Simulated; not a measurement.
# BaRh₂As₂: crystal structure

BaRh₂As₂ (space group I4/mmm, No. 139), with a = 4.035 Å and c = 12.743 Å. This is the relaxed structure, by PBE with D3(BJ) dispersion.

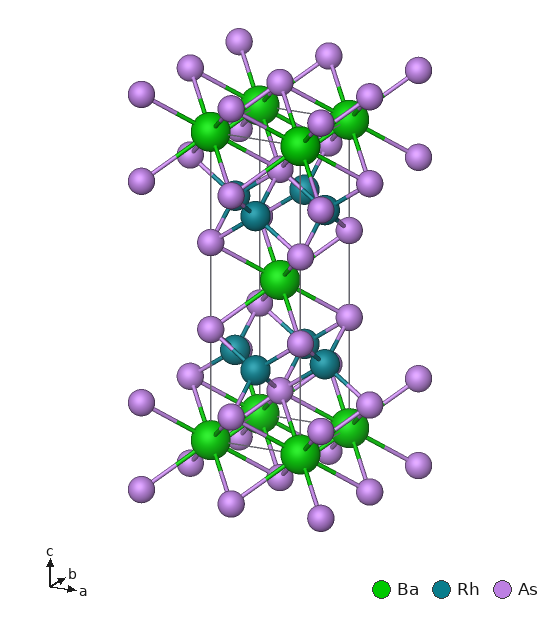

Thin lines mark the conventional cell. Atoms beyond the cell are drawn where they complete the neighbours of those inside.

## Exercises

1. How many As atoms surround each Ba, and how are they arranged?
2. By how many As atoms is Rh surrounded, and in which shape?
3. And seen from As: to which atoms is it bound?

## Answers

1. Eight As, at the corners of a cube, 3.37 Å away.
2. Four As, at the corners of a tetrahedron, 2.45 Å away.
3. To four Ba and four Rh.

Measured cost: 26 s on 8 threads of Arm Neoverse V2, shared host (cell relaxation, PBE+D3(BJ), BaAs2Rh2, 5 atoms, k-mesh 10×10×10, cutoff 420 eV).
